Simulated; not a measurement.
# AlPH₄ (triplet): correlated methods under varied settings

What do other methods and options give for AlPH₄ (triplet) at this geometry, and how long do they take?

Method: the settings change from run to run; program: unnamed code, Gaussian basis.

21 further runs of the same task are left out: 1 for a known fault of the program, 7 that didn't finish, 13 set aside as unsound or not needed. Runs told in other sessions of the task aren't counted.

## 1. The system

The geometry is a PBE0/def2-TZVP stationary point (not a proven minimum).

6 atoms, charge 0, spin multiplicity 3.

Atoms are counted from 1 here; the program's logs count them from 0.

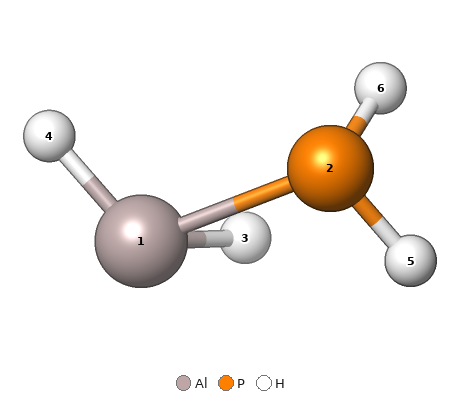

The geometry (aluminium light grey, phosphorus orange, hydrogen white); atoms are numbered from 1 in the order of the file.

## 2. CCSD on ROHF/6-31G

in.yaml reads:

```yaml
crystal:
  periodic: [false, false, false]
  atoms:
    - {symbol: Al, position_ang: [0.035572, -0.099368, 1.314200]}
    - {symbol: P, position_ang: [0.056378, 0.101792, -1.121922]}
    - {symbol: H, position_ang: [-1.211925, -0.903411, 0.557786]}
    - {symbol: H, position_ang: [-0.379300, 1.294008, 1.970397]}
    - {symbol: H, position_ang: [0.147375, -1.224328, -1.603666]}
    - {symbol: H, position_ang: [-1.240858, 0.365653, -1.627923]}
basis:
  gaussian: {orbitals: 6-31G}
magnetization: {spin_polarized: false, initial_magnetization: 2}
correlation: {method: ccsd, electrons: valence}
scf: {lower_state_search: full}
output: {forces: true}
```

Command:

```bash
$ dft run in.yaml --threads 1 --pin off --events-out ev --progress --plain --max-ram 2393MiB
```

Standard output:

```text
Functional definition: HF
  name "HF"
  cite "Fock, Z. Phys. 61, 126 (1930) doi:10.1007/BF01340294"
  parent pbe
  exchange = exact_x
  correlation = 0
406 factors; integrals over basis functions are off by at most 2.3e-4 eV
mean field evaluation 1: about -15912.0038 eV, gradient 9.5e0 eV
mean field evaluation 2: about -15912.0105 eV, gradient 9.5e0 eV
mean field evaluation 4: about -15912.8899 eV, gradient 6.5e-1 eV
mean field evaluation 8: about -15912.9037 eV, gradient 1.5e-2 eV
mean field evaluation 16: about -15912.8884 eV, gradient 2.8e-1 eV
mean field evaluation 32: about -15869.4052 eV, gradient 5.8e1 eV
mean field evaluation 64: about -15912.9037 eV, gradient 2.1e-3 eV
mean field evaluation 96: about -15908.3670 eV, gradient 1.6e0 eV
mean field -15912.90371867 eV, -584.7884255075 hartree, gradient 2.1e-6 eV, S^2 2.000000; 5 other end points of the search recorded, 0 dependent functions left out
10 core orbitals not correlated: weight in the atoms' cores, before any rotation towards them, 1.000 or more for the frozen orbitals, at most 0.000 for the correlated occupied ones
reference -15912.90371867 eV, -584.7884255075 hartree; 7, 5 occupied and 17, 19 virtual orbitals, 406 factors
second order -2.38290399 eV of doubles, -0.04276766 eV of singles
cycle   1  -2.98468161 eV  change   -5.6e-1 eV  update   7.0e-2
cycle   2  -3.28097176 eV  change   -3.0e-1 eV  update   3.2e-2
cycle   3  -3.29456748 eV  change   -1.4e-2 eV  update   1.0e-2
cycle   4  -3.29565582 eV  change   -1.1e-3 eV  update   4.2e-3
cycle   5  -3.29548108 eV  change    1.7e-4 eV  update   1.8e-3
cycle   6  -3.29535542 eV  change    1.3e-4 eV  update   6.8e-4
cycle   7  -3.29558003 eV  change   -2.2e-4 eV  update   2.6e-4
cycle   8  -3.29561351 eV  change   -3.3e-5 eV  update   1.1e-4
cycle   9  -3.29554965 eV  change    6.4e-5 eV  update   3.7e-5
cycle  10  -3.29555930 eV  change   -9.6e-6 eV  update   1.1e-5
cycle  11  -3.29556096 eV  change   -1.7e-6 eV  update   4.1e-6
cycle  12  -3.29556237 eV  change   -1.4e-6 eV  update   1.7e-6
cycle  13  -3.29556085 eV  change    1.5e-6 eV  update   7.6e-7
the calculation of the forces begins
Total energy: -15916.19927951 eV, -584.9095351348 hartree
Atom 0 at     0.035572    -0.099368     1.314200 Å, force     0.345085    -0.283905     0.819588 eV/Å
Atom 1 at     0.056378     0.101792    -1.121922 Å, force     0.606454     0.583336    -0.647246 eV/Å
Atom 2 at    -1.211925    -0.903411     0.557786 Å, force    -0.437829    -0.339243     0.224475 eV/Å
Atom 3 at    -0.379300     1.294008     1.970397 Å, force    -0.120377     0.412188     0.190180 eV/Å
Atom 4 at     0.147375    -1.224328    -1.603666 Å, force     0.159267    -0.626329    -0.317646 eV/Å
Atom 5 at    -1.240858     0.365653    -1.627923 Å, force    -0.552601     0.253954    -0.269350 eV/Å
Dipole moment:    -0.003538    -0.115252    -0.405939 e Å
```

Wall time 1.3 s (1 thread of Arm Neoverse V2, shared host).

From the report: correlation -3.2956 eV; T1 0.022; largest double amplitude 0.05.

## 3. CCSD on UHF/cc-pVDZ

Edit in.yaml of step 2 so:

```diff
@@ -10,6 +10,5 @@
 basis:
-  gaussian: {orbitals: 6-31G}
-magnetization: {spin_polarized: false, initial_magnetization: 2}
-correlation: {method: ccsd, electrons: valence}
-scf: {lower_state_search: full}
-output: {forces: true}
+  gaussian: {orbitals: cc-pVDZ}
+magnetization: {spin_polarized: true, initial_magnetization: 2}
+correlation: {method: ccsd, electrons: outside_noble_gas}
+accuracy: high
```

Same command.

Standard output:

```text
Functional definition: HF
  name "HF"
  cite "Fock, Z. Phys. 61, 126 (1930) doi:10.1007/BF01340294"
  parent pbe
  exchange = exact_x
  correlation = 0
1294 factors; integrals over basis functions are off by at most 3.3e-9 eV
mean field evaluation 1: about -15914.4442 eV, gradient 8.9e0 eV
mean field evaluation 2: about -15914.4824 eV, gradient 8.9e0 eV
mean field evaluation 4: about -15915.7426 eV, gradient 9.4e-1 eV
mean field evaluation 8: about -15915.7699 eV, gradient 9.8e-2 eV
mean field evaluation 16: about -15915.7704 eV, gradient 2.9e-8 eV
mean field -15915.77043993 eV, -584.8937755707 hartree, gradient 2.9e-8 eV, S^2 2.019677; 0 other end points of the search recorded, 0 dependent functions left out
10 core orbitals not correlated: weight in the atoms' cores, before any rotation towards them, 1.000 or more for the frozen orbitals, at most 0.000 for the correlated occupied ones
reference -15915.77043993 eV, -584.8937755707 hartree; 7, 5 occupied and 39, 41 virtual orbitals, 1294 factors
second order -4.82822334 eV of doubles, -0.00000000 eV of singles
cycle   1  -5.65798774 eV  change   -8.3e-1 eV  update   7.6e-2
cycle   2  -5.98395339 eV  change   -3.3e-1 eV  update   3.0e-2
cycle   3  -6.00804483 eV  change   -2.4e-2 eV  update   1.1e-2
cycle   4  -6.00483836 eV  change    3.2e-3 eV  update   5.4e-3
cycle   5  -6.00509859 eV  change   -2.6e-4 eV  update   2.6e-3
cycle   6  -6.00526286 eV  change   -1.6e-4 eV  update   1.0e-3
cycle   7  -6.00551727 eV  change   -2.5e-4 eV  update   4.0e-4
cycle   8  -6.00563450 eV  change   -1.2e-4 eV  update   1.7e-4
cycle   9  -6.00557909 eV  change    5.5e-5 eV  update   6.7e-5
cycle  10  -6.00557895 eV  change    1.4e-7 eV  update   3.0e-5
cycle  11  -6.00558184 eV  change   -2.9e-6 eV  update   1.3e-5
cycle  12  -6.00558310 eV  change   -1.3e-6 eV  update   5.4e-6
cycle  13  -6.00558055 eV  change    2.6e-6 eV  update   2.6e-6
cycle  14  -6.00557816 eV  change    2.4e-6 eV  update   1.1e-6
cycle  15  -6.00557820 eV  change   -4.1e-8 eV  update   4.4e-7
cycle  16  -6.00557856 eV  change   -3.6e-7 eV  update   2.1e-7
cycle  17  -6.00557865 eV  change   -8.8e-8 eV  update   8.7e-8
cycle  18  -6.00557862 eV  change    3.0e-8 eV  update   4.6e-8
cycle  19  -6.00557861 eV  change    8.8e-9 eV  update   3.0e-8
cycle  20  -6.00557856 eV  change    4.8e-8 eV  update   7.9e-8
cycle  21  -6.00557855 eV  change    1.1e-8 eV  update   2.5e-8
cycle  22  -6.00557855 eV  change   5.8e-10 eV  update   8.3e-9
cycle  23  -6.00557855 eV  change   4.2e-10 eV  update   3.6e-9
cycle  24  -6.00557855 eV  change  -4.1e-10 eV  update   1.7e-9
cycle  25  -6.00557855 eV  change  -8.6e-10 eV  update  7.8e-10
Total energy: -15921.77601848 eV, -585.1144765117 hartree
```

It took 4.3 s on 1 thread of Arm Neoverse V2, shared host.

From the report: ⟨S²⟩ of the determinant 2.020 (pure triplet: 2.00); correlation -6.0056 eV; T1 0.020; largest double amplitude 0.04.

## 4. NEVPT4(SD)(4,3)/6-31G

Edit in.yaml of step 3 so:

```diff
@@ -10,5 +10,5 @@
 basis:
-  gaussian: {orbitals: cc-pVDZ}
-magnetization: {spin_polarized: true, initial_magnetization: 2}
-correlation: {method: ccsd, electrons: outside_noble_gas}
+  gaussian: {orbitals: 6-31G}
+magnetization: {spin_polarized: false, initial_magnetization: 2}
+correlation: {method: fic_nevpt4_sd, electrons: valence, active_space: {window: {electrons: 4, orbitals: 3}}}
 accuracy: high
```

The command is unchanged.

Standard output:

```text
Functional definition: HF
  name "HF"
  cite "Fock, Z. Phys. 61, 126 (1930) doi:10.1007/BF01340294"
  parent pbe
  exchange = exact_x
  correlation = 0
810 factors; integrals over basis functions are off by at most 3.6e-9 eV
mean field evaluation 1: about -15912.0028 eV, gradient 9.5e0 eV
mean field evaluation 2: about -15912.0105 eV, gradient 9.5e0 eV
mean field evaluation 4: about -15912.8905 eV, gradient 6.5e-1 eV
mean field evaluation 8: about -15912.9040 eV, gradient 1.5e-2 eV
mean field -15912.90399098 eV, -584.7884355147 hartree, gradient 1.6e-8 eV, S^2 2.000000; 0 other end points of the search recorded, 0 dependent functions left out
reference -15912.90399098 eV, -584.7884355147 hartree; 17, 15 occupied and 17, 19 virtual orbitals, 810 factors
state -15912.90399098 eV, -584.7884355147 hartree
state -15912.90399098 eV, -584.7884355147 hartree; corrected -15916.10725878 eV, -584.9061534353 hartree
WARN: 1 active orbitals are nearly empty or full. The corrections depend on them more than the energy does, and are more stable in an active space without them
Total energy: -15916.10725878 eV, -584.9061534353 hartree
```

Wall time 1.1 s (1 thread of Arm Neoverse V2, shared host).

From the report: 9 determinants; active occupations 2.00, 1.00, 1.00. The report marks this result as in doubt.

## 5. HF (ROHF)/cc-pVDZ

Edit in.yaml of step 4 so:

```diff
@@ -10,5 +10,5 @@
 basis:
-  gaussian: {orbitals: 6-31G}
+  gaussian: {orbitals: cc-pVDZ}
 magnetization: {spin_polarized: false, initial_magnetization: 2}
-correlation: {method: fic_nevpt4_sd, electrons: valence, active_space: {window: {electrons: 4, orbitals: 3}}}
-accuracy: high
+hamiltonian: {xc: hf}
+output: {orbitals: {seedname: orbitals}}
```

Same command.

Standard output:

```text
Functional definition: HF
  name "HF"
  cite "Fock, Z. Phys. 61, 126 (1930) doi:10.1007/BF01340294"
  parent pbe
  exchange = exact_x
  correlation = 0
545 factors; integrals over basis functions are off by at most 1.3e-3 eV
mean field evaluation 1: about -15914.4440 eV, gradient 1.1e1 eV
mean field evaluation 2: about -15914.4781 eV, gradient 1.1e1 eV
mean field evaluation 4: about -15915.5952 eV, gradient 9.5e-1 eV
mean field evaluation 8: about -15915.6161 eV, gradient 2.4e-1 eV
mean field -15915.61866061 eV, -584.8881977837 hartree, gradient 4.1e-5 eV, S^2 2.000000; 0 other end points of the search recorded, 0 dependent functions left out
reference -15915.61866061 eV, -584.8881977837 hartree; 17, 15 occupied and 39, 41 virtual orbitals, 545 factors
Total energy: -15915.61866061 eV, -584.8881977837 hartree
```

Wall time 0.42 s (1 thread of Arm Neoverse V2, shared host).

## 6. BCCD(T)/def2-SVP

Edit in.yaml of step 5 so:

```diff
@@ -10,5 +10,5 @@
 basis:
-  gaussian: {orbitals: cc-pVDZ}
+  gaussian: {orbitals: def2-SVP}
 magnetization: {spin_polarized: false, initial_magnetization: 2}
-hamiltonian: {xc: hf}
-output: {orbitals: {seedname: orbitals}}
+hamiltonian: {xc: {name: PBE0}}
+correlation: {method: bccd_t, electrons: outside_noble_gas}
```

Same command.

Standard output:

```text
Functional definition: PBE0
  name "PBE0"
  cite "Adamo & Barone, J. Chem. Phys. 110, 6158 (1999) doi:10.1063/1.478522"
  cite "Perdew, Burke & Ernzerhof, Phys. Rev. Lett. 77, 3865 (1996) doi:10.1103/PhysRevLett.77.3865"
  parent pbe
  parameter a = 0.25
  parameter kappa = 0.804
  parameter beta = 0.06672455060314922
  exchange = (1 - a)*pbe_x(kappa = kappa, mu = beta*pi^2/3) + a*exact_x
  correlation = pbe_c(beta = beta)
527 factors; integrals over basis functions are off by at most 1.1e-3 eV
mean field evaluation 1: about -15935.6672 eV, gradient 8.6e0 eV
mean field evaluation 2: about -15935.7340 eV, gradient 8.5e0 eV
mean field evaluation 4: about -15936.1494 eV, gradient 2.0e0 eV
mean field evaluation 8: about -15936.1720 eV, gradient 1.4e-1 eV
mean field evaluation 16: about -15936.1721 eV, gradient 1.6e-4 eV
mean field -15936.17213206 eV, -585.6435239277 hartree, gradient 6.7e-6 eV, S^2 2.000000; 0 other end points of the search recorded, 0 dependent functions left out
10 core orbitals not correlated: weight in the atoms' cores, before any rotation towards them, 1.000 or more for the frozen orbitals, at most 0.000 for the correlated occupied ones
reference -15910.18649293 eV, -584.6885693035 hartree; 7, 5 occupied and 39, 41 virtual orbitals, 527 factors
second order -5.12883781 eV of doubles, -0.29057938 eV of singles
cycle   1  -6.08111621 eV  change   -6.6e-1 eV  update   6.6e-2
cycle   2  -6.29195076 eV  change   -2.1e-1 eV  update   2.2e-2
cycle   3  -6.34371014 eV  change   -5.2e-2 eV  update   8.0e-3
cycle   4  -6.34452189 eV  change   -8.1e-4 eV  update   3.2e-3
cycle   5  -6.34405243 eV  change    4.7e-4 eV  update   1.4e-3
cycle   6  -6.34395992 eV  change    9.3e-5 eV  update   7.2e-4
cycle   7  -6.34400721 eV  change   -4.7e-5 eV  update   3.1e-4
cycle   8  -6.34402542 eV  change   -1.8e-5 eV  update   1.1e-4
cycle   9  -6.34401092 eV  change    1.4e-5 eV  update   4.3e-5
cycle  10  -6.34400929 eV  change    1.6e-6 eV  update   1.9e-5
cycle  11  -6.34401136 eV  change   -2.1e-6 eV  update   9.1e-6
perturbative correction -0.16815269 eV, -0.0061794973 hartree
Total energy: -15916.69865698 eV, -584.9278869181 hartree
```

It took 3.6 s on 1 thread of Arm Neoverse V2, shared host.

From the report: correlation -6.5122 eV; largest double amplitude 0.03.

(Part 1 of 2 ends here.)
